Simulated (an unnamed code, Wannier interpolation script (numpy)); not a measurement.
**Ni: cost and accuracy of the Hall conductivities**

Cheaper and tighter settings are run for Ni. Which results move, and what do they cost?

Calculated with the unnamed code; PBE, plane waves, spinors with spin–orbit coupling; Wannier interpolation.

**What experiment says.** Anomalous Hall conductivity: -646 S/cm (counted along the magnetisation); bulk nickel, as quoted in X. Wang, D. Vanderbilt, J. R. Yates and I. Souza, arXiv:0708.0858 (2007), Table II.

Report form: the programs' logs are mostly left out.

### 1. The structure

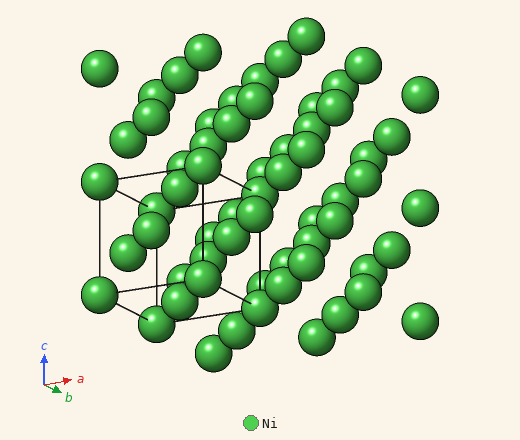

The starting structure, seen from a free direction (nickel green). 2×2×2 cells are drawn. This picture shows the conventional cell, with its axes. Some periodic images of atoms are drawn too.

The cell is taken from the Crystallography Open Database. 

### 2. Self-consistent run, the unnamed code

Without spin–orbit coupling the anomalous Hall conductivity of a collinear magnet vanishes, so the run uses two-component states. It also sets the energy scale for the windows of the Wannier step. With the coupling on, the direction of the moments lowers the symmetry and decides which components may be finite. A path through the zone is solved too, as a test for the model.

Starting order: parallel moments, majority spin along (0.00, 0.00, 1.00).

input.yaml

```yaml
crystal:
  lattice:
    - [0.0, 1.761935, 1.761935]
    - [1.761935, 0.0, 1.761935]
    - [1.761935, 1.761935, 0.0]
  atoms:
    - { symbol: Ni, position: [0.0, 0.0, 0.0], spin: 1.0, spin_axis: [0.0, 0.0, 1.0] }
kpoints:
  mp_grid: { grid: [8, 8, 8] }
  band_path:
    path:
      - [0.0, 0.0, 0.0]
      - [0.5, 0.0, 0.5]
      - [0.625, 0.25, 0.625]
      - [0.375, 0.375, 0.75]
      - [0.0, 0.0, 0.0]
      - [0.5, 0.5, 0.5]
    npoints: 15
scf:
  occupations: { method: fermi_dirac, width: 0.05 }
  n_extra_bands: 10
  max_iter: 120
hamiltonian:
  xc: pbe
  pseudopotentials: { kind: nc_fr }
magnetization:
  noncollinear: true
  spin_orbit: true
basis:
  ecutwfc: 930.0
output:
  write_bands: true
  eigenvalues: true
checkpoint:
  write: ck
```

Launch:

```console
$ dft run input.yaml --threads 2 --pin off --max-ram 5120MiB --backend cpu --events-out ev --progress --plain --runs-dir out
```

It took 14 s on 2 threads of Arm Neoverse V1, shared host; peak memory 0.33 GiB; 28 s of CPU time.

Numbers from this step:

```yaml
fermi_energy: 18.46 eV
magnetization: 0.6961 μB
```

The run ends ferromagnetic, in the typed pattern.

The cutoff lies under the one recommended for these potentials, to save time; total energies need not be converged at it.

### 3. Overlaps and projections

Hall sums need up to millions of k-points, far too many to solve directly. Wannier functions carry the Hamiltonian from a coarse mesh to any point. States in the frozen window are kept exactly on the mesh, and the wide outer window gives the s and p orbitals states to project on.

Trial orbitals: Ni 4s, Ni 4p and Ni 3d (18 spinor functions). The windows are counted from the Fermi energy of the run before: outer to 48.0 eV above it, frozen to 2.0 eV.

input.yaml, the sections that differ from step 2:

```yaml
kpoints:
  mp_grid: { grid: [8, 8, 8] }
checkpoint:
  read: ck
  post_process_only: true
output:
  wannier:
    kmesh: [5, 5, 5]
    projections:
      - { species: Ni, l: s, shell: 4 }
      - { species: Ni, l: p, shell: 4 }
      - { species: Ni, l: d, shell: 3 }
    seedname: w
    disentanglement:
      window: [9.22, 66.46]
      frozen_window: [9.22, 20.46]
      conv_tol: 1.0e-07
      mix: 0.5
    minimise: true
    conv_tol: 1.0e-05
    max_iter: 1500
    write_tb: true
    ahc: { kmesh: [25, 25, 25], sigma_tolerance_s_per_cm: 10.0 }
# crystal, scf, hamiltonian, magnetization, basis: as in step 2
```

Run time: 2.4 min. Hardware: 2 threads; peak memory 0.46 GiB; 4.7 min of CPU time.

This step gave:

```yaml
gauge_invariant_spread: 9.047 Å²
total_spread: 11.66 Å²
line_searches_of_the_spread: 41
subspace_iterations: 54
mean_miss_of_frozen_states_between_mesh_points: 0.01608 eV
```

### 4. Sums over the zone

The Berry curvature peaks sharply where spin–orbit coupling splits states near the Fermi energy, so the sum is repeated on finer meshes, and a temperature smooths the occupation step.

A script picks the subspace from the projections, lowers the spread by a short descent, and takes spin and orbital operators from the orthonormalised projections. Pairs of states closer than 0.02 eV are damped in the spin and orbital sums (the key broadening serves the optics alone). Meshes are rounded to multiples of the Wannier mesh, and the results are averaged over the point group, which imposes its zeros and equalities. The tops of the windows are set anew from the energies on the Wannier mesh. Vectors are given as (σ_yz, σ_zx, σ_xy). The axis is that of the majority spin, which the programs print as a positive magnetization (up less down electrons); the magnetic moment of electrons points against their spin, so papers that count along it give the other sign.

berry.in

```
seed = w
model = projections
fermi_energy = 18.46384
temperature = 100
threads = 2
electrons = 10
moments = 0.000 0.000 0.710
meshes = 30 30 30  60 60 60  90 90 90
reduce_mesh = true
outer_window = 9.22 60.13
frozen_window = 9.22 20.46
subspace_iterations = 15
spread_steps = 150
start = atomic
broadening = 0.05
plane = -0.0 -0.5 -0.5  0 1 0  0 0 1
plane_points = 61
node_window = 0.2
node_mesh = 14
tight_binding_limit = true
bands_file = bands.tsv
path = 0 0 0  0.5 0 0.5  0.625 0.25 0.625  0.375 0.375 0.75  0 0 0  0.5 0.5 0.5
check_window = 1.5
```

Launch:

```console
$ python berry.py berry.in
```

It took 44 s on 2 threads; peak memory 0.22 GiB; 79 s of CPU time.

The model follows the run's bands within 1.5 eV of the Fermi energy to 33 meV r.m.s. and 195 meV at worst, inside the 50 and 400 meV that were set as limits.

On the meshes from coarse to fine the Hall conductivity along the spin axis at 100 K reads 2565, 3211 and 2819 S/cm. The last step changes it by about 14 %, so the sum is not converged.

On the meshes from coarse to fine the spin Hall component z:xy at 100 K reads 1443, 1587 and 1506 (hbar/e) S/cm. The last step changes it by about 5 %.

T = 100 K, mesh [90, 90, 90]. The anomalous Hall conductivity, xy by shift of the Fermi energy, zero at the neutral filling:

```csv
shift of the Fermi energy (eV),"anomalous Hall conductivity, xy (S/cm)"
-1.50,-1608
-1.25,-587
-1.00,-1699
-0.75,-3381
-0.50,-595
-0.25,15.6
0.00,2819
0.25,1010
0.50,267
0.75,147
1.00,94.4
1.25,65.9
1.50,49
```

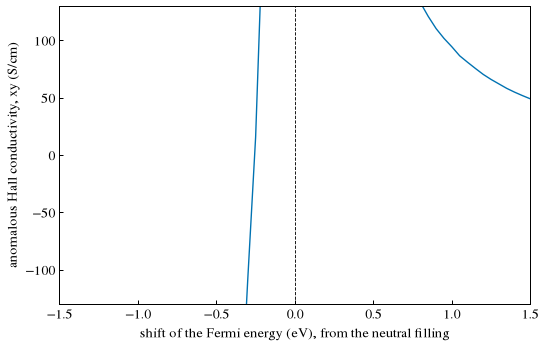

Anomalous Hall conductivity, xy against shift of the Fermi energy.

T = 100 K, mesh [90, 90, 90]. Spin Hall conductivity, z:xy against shift of the Fermi energy, zero at the neutral filling:

```csv
shift of the Fermi energy (eV),"spin Hall conductivity, z:xy ((hbar/e) S/cm)"
-1.50,-752
-1.25,-389
-1.00,-25.8
-0.75,1396
-0.50,216
-0.25,358
0.00,1506
0.25,652
0.50,242
0.75,161
1.00,120
1.25,94.3
1.50,77.2
```

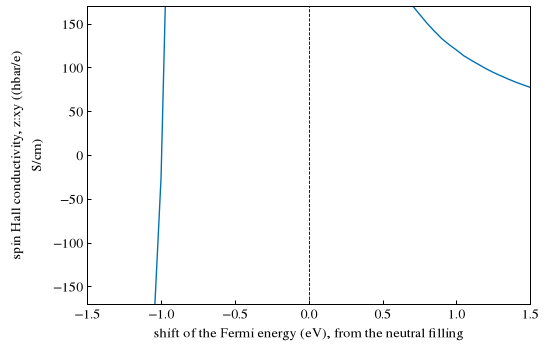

Spin Hall conductivity, z:xy, plotted against shift of the Fermi energy.

### 5. Self-consistent run, the unnamed code

The chain is run anew with the cutoff, the self-consistent mesh, the Wannier mesh and the top of the frozen window raised together, so their effects aren't told apart.

Starting order: parallel moments, majority spin along (0.00, 0.00, 1.00).

input.yaml, the sections that differ from step 3:

```yaml
kpoints:
  mp_grid: { grid: [10, 10, 10] }
  band_path:
    path:
      - [0.0, 0.0, 0.0]
      - [0.5, 0.0, 0.5]
      - [0.625, 0.25, 0.625]
      - [0.375, 0.375, 0.75]
      - [0.0, 0.0, 0.0]
      - [0.5, 0.5, 0.5]
    npoints: 15
basis:
  ecutwfc: 1070.0
output:
  write_bands: true
  eigenvalues: true
checkpoint:
  write: ck
# crystal, scf, hamiltonian, magnetization: as in step 3
```

Launch:

```console
$ dft run input.yaml --threads 2 --pin off --max-ram 5120MiB --backend cpu --events-out ev --progress --plain --runs-dir out
```

The job ended after 23 s (2 threads; peak memory 0.4 GiB).

This step gave:

```yaml
fermi_energy: 18.50 eV
magnetization: 0.7236 μB
```

The run ends ferromagnetic, in the typed pattern.

Against the run before, the free energy moves by -1084 meV an atom.

### 6. Overlaps and projections

The Wannier step is made anew for this run.

Trial orbitals: Ni 4s, Ni 4p and Ni 3d (18 spinor functions). The windows are counted from the Fermi energy of the run before: outer to 48.0 eV above it, frozen to 3.0 eV.

input.yaml, the sections that differ from step 5:

```yaml
kpoints:
  mp_grid: { grid: [10, 10, 10] }
checkpoint:
  read: ck
  post_process_only: true
output:
  wannier:
    kmesh: [7, 7, 7]
    projections:
      - { species: Ni, l: s, shell: 4 }
      - { species: Ni, l: p, shell: 4 }
      - { species: Ni, l: d, shell: 3 }
    seedname: w
    disentanglement:
      window: [9.21, 66.5]
      frozen_window: [9.21, 21.5]
      conv_tol: 1.0e-07
      mix: 1.0
    minimise: true
    conv_tol: 1.0e-05
    max_iter: 1500
    write_tb: true
    ahc: { kmesh: [21, 21, 21], sigma_tolerance_s_per_cm: 50.0 }
# crystal, scf, hamiltonian, magnetization, basis: as in step 5
```

Wall time 91 s (2 threads); peak memory 1 GiB; 2.9 min of CPU time.

Numbers from this step:

```yaml
gauge_invariant_spread: 9.517 Å²
total_spread: 12.21 Å²
line_searches_of_the_spread: 48
subspace_iterations: 41
mean_miss_of_frozen_states_between_mesh_points: 0.007136 eV
```

The run warns that some states missed the solver's threshold; the test on the path below shows whether that reached the model.

### 7. Sums over the zone

The script again builds its own model from the overlaps and sums it.

berry.in

```
seed = w
model = projections
fermi_energy = 18.50460
temperature = 100
threads = 2
electrons = 10
moments = 0.000 0.000 0.737
meshes = 28 28 28  56 56 56  91 91 91
reduce_mesh = true
outer_window = 9.21 59.97
frozen_window = 9.21 21.50
subspace_iterations = 15
spread_steps = 150
start = atomic
l_leaves_out = 2  # p shells of the metals
broadening = 0.1
plane = -0.0 -0.5 -0.5  0 1 0  0 0 1
plane_points = 61
node_window = 0.2
node_mesh = 14
tight_binding_limit = true
bands_file = bands.tsv
path = 0 0 0  0.5 0 0.5  0.625 0.25 0.625  0.375 0.375 0.75  0 0 0  0.5 0.5 0.5
check_window = 1.5
```

Launch:

```console
$ python berry.py berry.in
```

Wall time 55 s (2 threads); peak memory 0.49 GiB; 90 s of CPU time.

The model follows the run's bands within 1.5 eV of the Fermi energy to 12 meV r.m.s. and 102 meV at worst, inside the 50 and 400 meV that were set as limits.

On the meshes from coarse to fine the Hall conductivity along the spin axis at 100 K reads 2326, 3134 and 2375 S/cm. The last step changes it by about 32 %, so the sum is not converged.

On the meshes from coarse to fine the spin Hall component z:xy at 100 K reads 1305, 1710 and 1353 (hbar/e) S/cm. The last step changes it by about 26 %, so the sum is not converged.

### 8. SCF on spinors, the unnamed code

Starting order: parallel moments, majority spin along (0.00, 0.00, 1.00).

input.yaml, the sections that differ from step 6:

```yaml
kpoints:
  mp_grid: { grid: [13, 13, 13] }
  band_path:
    path:
      - [0.0, 0.0, 0.0]
      - [0.5, 0.0, 0.5]
      - [0.625, 0.25, 0.625]
      - [0.375, 0.375, 0.75]
      - [0.0, 0.0, 0.0]
      - [0.5, 0.5, 0.5]
    npoints: 15
basis:
  ecutwfc: 1330.0
output:
  write_bands: true
  eigenvalues: true
checkpoint:
  write: ck
# crystal, scf, hamiltonian, magnetization: as in step 6
```

Launch:

```console
$ dft run input.yaml --threads 2 --pin off --max-ram 5120MiB --backend cpu --events-out ev --progress --plain --runs-dir out
```

It took 59 s on 2 threads; peak memory 0.61 GiB.

This step gave:

```yaml
fermi_energy: 18.49 eV
magnetization: 0.6328 μB
```

The run ends ferromagnetic, in the typed pattern.

Against the run before, the free energy moves by -128 meV an atom.

### 9. Wannier functions

Trial orbitals: Ni 4s, Ni 4p and Ni 3d (18 spinor functions). The windows are counted from the Fermi energy of the run before: outer to 48.0 eV above it, frozen to 4.0 eV.

input.yaml, the sections that differ from step 8:

```yaml
kpoints:
  mp_grid: { grid: [13, 13, 13] }
checkpoint:
  read: ck
  post_process_only: true
output:
  wannier:
    kmesh: [8, 8, 8]
    projections:
      - { species: Ni, l: s, shell: 4 }
      - { species: Ni, l: p, shell: 4 }
      - { species: Ni, l: d, shell: 3 }
    seedname: w
    disentanglement:
      window: [9.21, 66.49]
      frozen_window: [9.21, 22.49]
      conv_tol: 1.0e-07
      mix: 1.0
    minimise: true
    conv_tol: 1.0e-05
    max_iter: 1500
    write_tb: true
    ahc: { kmesh: [24, 24, 24], sigma_tolerance_s_per_cm: 10.0 }
# crystal, scf, hamiltonian, magnetization, basis: as in step 8
```

Elapsed: 3.7 min, on 2 threads; peak memory 1.8 GiB; 7.3 min of CPU time.

Numbers from this step:

| Item | Value |
| --- | --- |
| gauge-invariant spread | 9.714 Å² |
| total spread | 12.48 Å² |
| line searches of the spread | 53 |
| subspace iterations | 47 |
| mean miss of frozen states between mesh points | 0.004819 eV |

The run warns that some states missed the solver's threshold; the test on the path below shows whether that reached the model.

### 10. Sums over the zone

berry.in

```
seed = w
model = projections
fermi_energy = 18.49342
temperature = 100
threads = 2
electrons = 10
moments = -0.000 0.000 0.647
meshes = 24 24 24  56 56 56  88 88 88
reduce_mesh = true
outer_window = 9.21 59.93
frozen_window = 9.21 22.49
subspace_iterations = 15
spread_steps = 150
start = atomic
l_leaves_out = 2  # p shells of the metals
broadening = 0.1
plane = -0.5 -0.0 -0.5  1 0 0  0 0 1
plane_points = 61
node_window = 0.2
node_mesh = 14
tight_binding_limit = true
bands_file = bands.tsv
path = 0 0 0  0.5 0 0.5  0.625 0.25 0.625  0.375 0.375 0.75  0 0 0  0.5 0.5 0.5
check_window = 1.5
```

Launch:

```console
$ python berry.py berry.in
```

Run time: 68 s. Hardware: 2 threads; peak memory 0.7 GiB; 1.8 min of CPU time.

The model follows the run's bands within 1.5 eV of the Fermi energy to 6.3 meV r.m.s. and 58 meV at worst, inside the 50 and 400 meV that were set as limits.

On the meshes from coarse to fine the Hall conductivity along the spin axis at 100 K reads 2346, 2849 and 2406 S/cm. The last step changes it by about 18 %, so the sum is not converged.

On the meshes from coarse to fine the spin Hall component z:xy at 100 K reads 1342, 1607 and 1413 (hbar/e) S/cm. The last step changes it by about 14 %, so the sum is not converged.

### 11. Trends

```csv
run,Hall conductivity along the spin axis (S/cm),spin Hall conductivity ((hbar/e) S/cm),"miss along the path near the Fermi energy, r.m.s. (eV)",core-minutes
"930 eV, SCF 8×8×8, Wannier 5×5×5",2819,1506,0.0327,6.7
"1070 eV, SCF 10×10×10, Wannier 7×7×7",2375,1353,0.0125,5.6
"1330 eV, SCF 13×13×13, Wannier 8×8×8",2406,1413,0.00625,12
```

The runs together. Anomalous Hall conductivity against shift of the Fermi energy, zero at the neutral filling:

```csv
shift of the Fermi energy (eV),"930 eV, SCF 8×8×8, Wannier 5×5×5 (S/cm)","1070 eV, SCF 10×10×10, Wannier 7×7×7 (S/cm)","1330 eV, SCF 13×13×13, Wannier 8×8×8 (S/cm)"
-1.50,-1608,-1341,-1230
-1.25,-587,-673,-303
-1.00,-1699,-1754,-1207
-0.75,-3381,-2984,-3472
-0.50,-595,-388,-665
-0.25,15.6,198,166
0.00,2819,2375,2406
0.25,1010,1055,1019
0.50,267,272,261
0.75,147,152,144
1.00,94.4,97.7,90.9
1.25,65.9,68,63
1.50,49,49.9,46.4
```

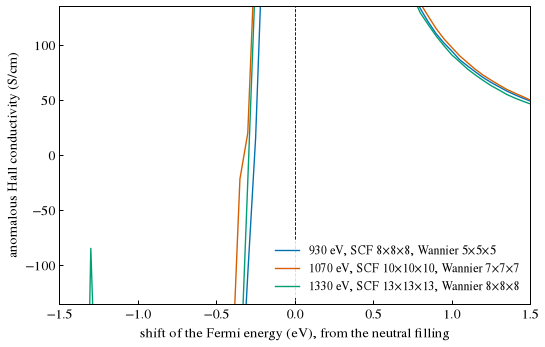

Anomalous Hall conductivity against shift of the Fermi energy.

### 12. Summary of results

```json
{"Hall conductivity along the spin axis, 930 eV, SCF 8×8×8, Wannier 5×5×5": "2819 S/cm, in doubt", "Hall conductivity along the spin axis, 1070 eV, SCF 10×10×10, Wannier 7×7×7": "2375 S/cm, in doubt", "Hall conductivity along the spin axis, 1330 eV, SCF 13×13×13, Wannier 8×8×8": "2406 S/cm, in doubt"}
```

From the first to the last of the runs compared the Hall conductivity along the spin axis goes from 2819 to 2406 S/cm, at 1.7 times the cost; the last two runs differ by about 31, less than the last mesh step of their own sums (759), so at the Fermi energy no effect of these settings is shown. In doubt for 930 eV, SCF 8×8×8, Wannier 5×5×5: the Hall value (not converged in the mesh). In doubt for 1070 eV, SCF 10×10×10, Wannier 7×7×7: the Hall value (not converged in the mesh) and the spin Hall value (not converged in the mesh). In doubt for 1330 eV, SCF 13×13×13, Wannier 8×8×8: the Hall value (not converged in the mesh) and the spin Hall value (not converged in the mesh). The key l_leaves_out is set in some of the runs alone, so the orbital Hall values in their logs rest on different operators. The spin Hall value goes 1506 → 1353? → 1413? (? marks a value in doubt). Even the last cutoff lies under the one recommended for the potentials. The net moment goes 0.70 → 0.72 → 0.63 μB, and the miss along the path 33 → 12 → 6.3 meV. Only the intrinsic part is computed; wherever there are carriers, scattering adds side-jump and skew parts of either sign. The typed magnetic state was kept.

Computed beside measured (counted along the magnetisation):

```csv
run,computed (S/cm),measured,ratio
"930 eV, SCF 8×8×8, Wannier 5×5×5",-2819,-646,4.36
"1070 eV, SCF 10×10×10, Wannier 7×7×7",-2375,-646,3.68
"1330 eV, SCF 13×13×13, Wannier 8×8×8",-2406,-646,3.72
```

How well it matches: The last run gives 3.72 of the measured value, a clear miss. The cited paper computes -2203 S/cm itself, close to the value here, so the miss is not peculiar to this run. The direction of the moments in the measurement isn't matched here. Measured values hold side-jump and skew-scattering parts, disorder and temperature, and differ between samples; the intrinsic part is sensitive to where the functional puts states near the Fermi energy.

[Logs and program files are shortened in this print: banners, set-up blocks, solver, clock and traceback lines can be left out without a mark of their own.]

[Logs are printed without paths, hosts, clocks, repeated set-up lines and the standing remarks that a program may print on its own settings, such as how far it seeks lower states.]

[Hosts, paths, dates, database ids (printed as entryN), source tags and the programs' standing remarks are cut or masked in the printed files.]

[Where a cell is said to come from a database of computed structures, the database is the Materials Project.]

[Lattice constants of own cells that a recipe calls measured were typed without a cited source.]
